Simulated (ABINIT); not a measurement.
## ZrO2 (Fm-3m): refractive index against wavelength

The refractive index of ZrO2 (Fm-3m) below the direct gap (3.93 eV on the mesh) is read from one computed spectrum, n = √(Re ε).

Cell: a, b, c = 3.585, 3.585, 3.585 Å (primitive vectors), 3 atoms.

Method: ABINIT 10.8.3, PBE, independent particles, k-mesh 11×11×11, Lorentzian half width 0.05 eV.

Launch of the response step: `optic optic.abi`. The run took 31 s, its band step included, on 4 threads of AMD EPYC 9R45 96-Core Processor (Zen 5), with other jobs on the host.

```
wavelength (nm)  photon energy E (eV)       n
           1310                 0.946  2.4215
           1064                 1.165  2.4308
            850                 1.459  2.4467
            700                 1.771  2.4686
            633                 1.959  2.4847
            532                 2.331  2.5241
            450                 2.755       ?
```

In the single-oscillator model n² − 1 = E₀E_d/(E₀² − E²), so 1/(n² − 1) = E₀/E_d − E²/(E₀E_d) is linear in E².

Working, on the rows shown:

| x = E² (eV²) | y = 1/(n² − 1) |
| --- | --- |
| 0.895757 | 0.205606 |
| 1.35784 | 0.203716 |
| 2.12762 | 0.200548 |
| 3.13716 | 0.19631 |
| 3.83641 | 0.193284 |
| 5.43137 | 0.186182 |

Means: x̄ = 2.7977, ȳ = 0.19761. Σ(x − x̄)(y − ȳ) = -0.061, Σ(x − x̄)² = 14.27. Slope = -0.061 / 14.27 = -0.004275; intercept = ȳ − slope · x̄ = 0.20957. Turned back into n, the line misses the rows shown by at most 0.00095.

Question: Predict the last column of the withheld row from the fit.

Answer: At x = 7.5912 the line gives y = 0.17712, that is 2.5780. The run gave 2.5855, so the extrapolation is off by 0.0075, 5 % of the range in the table.

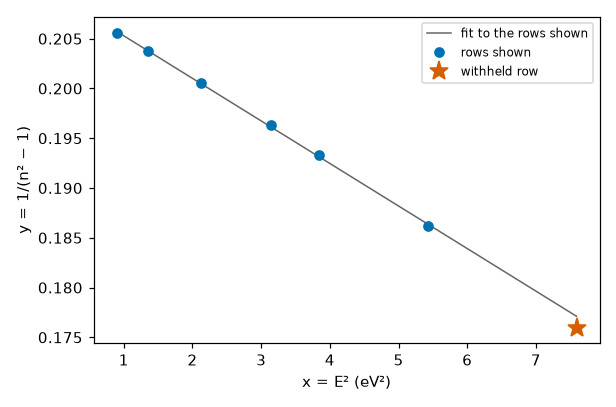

Refitted with all rows, the slope is -0.004421 and the intercept 0.2099. These give E₀ = √(intercept/−slope) = 6.89 eV and E_d = E₀/intercept = 32.8 eV; E₀ is 1.8 times the direct gap. The electronic limit at long wavelengths, without lattice vibrations, is n = √(1 + 1/intercept) = 2.401. The cell comes from an older database entry, whose edges can be off by a per cent or so. Excitons are left out and so are local fields; PBE gaps are as a rule too small. The values come from a sum over the points of one k-mesh and carry its error, which grows as the direct gap shrinks. Spin-orbit coupling is left out.

[Logs are printed without paths, hosts, clocks, repeated set-up lines and the standing remarks that a program may print on its own settings, such as how far it seeks lower states.]
